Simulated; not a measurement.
Geometry relaxation of SiH$_{4}$

System: SiH$_{4}$.
Method: RKS PBE0-D4/def2-TZVP.

Figures and captions count atoms from 1; the log counts them from 0 in places.

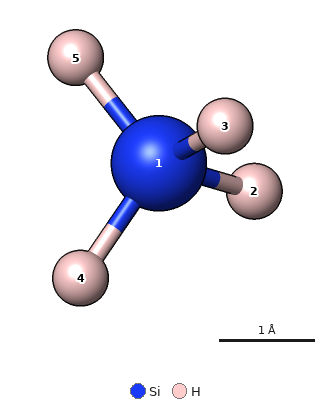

*The input geometry (ball-and-stick view, seen at a tilt; atoms are numbered from 1 in the order of the input).*

Bond lengths as drawn: H–Si 1.48 to 1.49 Å.

### Input
```yaml
crystal:
  periodic: [false, false, false]
  atoms:
    - {symbol: Si, position_ang: [1.489431, -1.619459, 0.724046]}
    - {symbol: H, position_ang: [2.520403, -1.177428, -0.248727]}
    - {symbol: H, position_ang: [2.015630, -2.758828, 1.517984]}
    - {symbol: H, position_ang: [0.269686, -2.047220, -0.006466]}
    - {symbol: H, position_ang: [1.152473, -0.495987, 1.634249]}
basis:
  gaussian: {orbitals: def2-TZVP}
hamiltonian: {xc: pbe0, dispersion: d4}
relax: {f_tol: 0.005, max_steps: 200}
```

Hardware: 8 threads of Intel Xeon, 31 GiB of memory available, shared host.

Run as:
```bash
dft run in.yaml --threads 8 --pin off --events-out ev --progress --plain --max-ram 19148MiB
```

### Output
```
Functional definition: PBE0
  name "PBE0"
  cite "Adamo & Barone, J. Chem. Phys. 110, 6158 (1999) doi:10.1063/1.478522"
  cite "Perdew, Burke & Ernzerhof, Phys. Rev. Lett. 77, 3865 (1996) doi:10.1103/PhysRevLett.77.3865"
  parent pbe
  parameter a = 0.25
  parameter kappa = 0.804
  parameter beta = 0.06672455060314922
  exchange = (1 - a)*pbe_x(kappa = kappa, mu = beta*pi^2/3) + a*exact_x
  correlation = pbe_c(beta = beta)
444 factors; their error is unknown
mean field evaluation 1: about -7938.7879 eV, gradient 8.5e0 eV
mean field evaluation 2: about -7939.0066 eV, gradient 3.9e0 eV
mean field evaluation 4: about -7939.0511 eV, gradient 7.9e-2 eV
mean field evaluation 8: about -7939.0854 eV, gradient 4.1e-4 eV
mean field -7939.08539763 eV, -291.7560070577 hartree, gradient 3.0e-5 eV, S^2 0.000000; 0 other end points of the search recorded, 0 dependent functions left out
the calculation of the forces begins
reference -7939.08542393 eV, -291.7560080242 hartree; 9, 9 occupied and 52, 52 virtual orbitals, 444 factors
relax step   1: F+E_penalty+E_count = -7939.11997916 eV  Δ(F+E_penalty+E_count) = +0.000e0 eV  max|allowed force component| = 8.187e-3 eV/Å  Δτ_max = 0.0000 Å  (17 SCF iters, accepted)
these checks for a lower state are left out or cut short: starts, cluster_reference, orbital_swaps, neighbouring_geometries, increment
444 factors; their error is unknown
mean field -7939.08540040 eV, -291.7560071595 hartree, gradient 3.4e-5 eV, S^2 0.000000; 0 other end points of the search recorded, 0 dependent functions left out
the calculation of the forces begins
reference -7939.08542670 eV, -291.7560081260 hartree; 9, 9 occupied and 52, 52 virtual orbitals, 444 factors
relax step   2: F+E_penalty+E_count = -7939.11998185 eV  Δ(F+E_penalty+E_count) = -2.693e-6 eV  max|allowed force component| = 1.408e-3 eV/Å  Δτ_max = 0.0007 Å  (14 SCF iters, accepted)
444 factors; their error is unknown
mean field evaluation 16: about -7939.0854 eV, gradient 3.4e-5 eV
mean field -7939.08540040 eV, -291.7560071595 hartree, gradient 3.4e-5 eV, S^2 0.000000; 1 other end points of the search recorded, 0 dependent functions left out
the calculation of the forces begins
reference -7939.08542670 eV, -291.7560081260 hartree; 9, 9 occupied and 52, 52 virtual orbitals, 444 factors
Total energy: -7939.12000815 eV, -291.7572789708 hartree
Atom 0 at     1.489517    -1.619809     0.724239 Å, force     0.000843    -0.001118     0.000264 eV/Å
Atom 1 at     2.519882    -1.177032    -0.248773 Å, force     0.000248    -0.000372     0.000161 eV/Å
Atom 2 at     2.015431    -2.758955     1.518280 Å, force    -0.000548     0.001408    -0.001106 eV/Å
Atom 3 at     0.269936    -2.047226    -0.006758 Å, force    -0.000218    -0.000151     0.000190 eV/Å
Atom 4 at     1.152857    -0.495901     1.634098 Å, force    -0.000325     0.000233     0.000491 eV/Å
Dipole moment:    -0.000010    -0.000020     0.000021 e Å
```

### Trajectory as extended XYZ (Å, eV, eV/Å), 2 frames, from step=1 to step=2
```
5
Properties=species:S:1:pos:R:3:forces:R:3 step=1 energy=-7939.11998
Si    1.4894   -1.6195    0.7240    0.0037  -0.0082   0.0035
H     2.5204   -1.1774   -0.2487   -0.0022   0.0016   0.0000
H     2.0156   -2.7588    1.5180   -0.0026   0.0042  -0.0022
H     0.2697   -2.0472   -0.0065    0.0004   0.0006  -0.0013
H     1.1525   -0.4960    1.6342    0.0007   0.0019   0.0000
5
Properties=species:S:1:pos:R:3:forces:R:3 step=2 energy=-7939.11998
Si    1.4895   -1.6198    0.7242    0.0008  -0.0011   0.0003
H     2.5199   -1.1770   -0.2488    0.0002  -0.0004   0.0002
H     2.0154   -2.7590    1.5183   -0.0005   0.0014  -0.0011
H     0.2699   -2.0472   -0.0068   -0.0002  -0.0002   0.0002
H     1.1529   -0.4959    1.6341   -0.0003   0.0002   0.0005
```

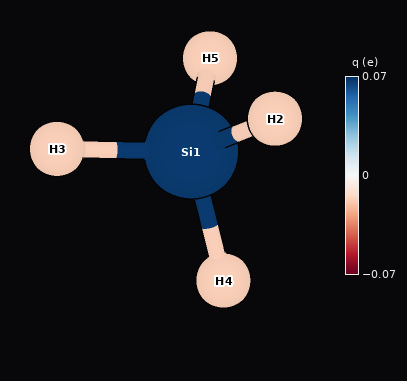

*Mulliken charges, as the colour of each atom (ball-and-stick view, seen on its broad side; atoms are numbered from 1 in the order of the input; Mulliken charges depend strongly on the basis).*

By element: Si +0.07 and H −0.02 e.

### Results in brief

- outcome: converged
- total energy: −7939.1200 eV
- mean-field energy: −7939.0854 eV
- dispersion energy: −0.0346 eV
- SCF solution under orbital rotations: stable
- largest force (length of the vector) at the end: 0.002 eV/Å
- dipole moment: 0.00 D
- peak memory: 0.53 GiB

Run time: the PBE0-D4/def2-TZVP relaxation behind this (5 atoms in its input) took 0.3 s of wall time on 8 threads of Intel Xeon 6975P-C. The machine was shared, so the time is rough. The program was a development build.
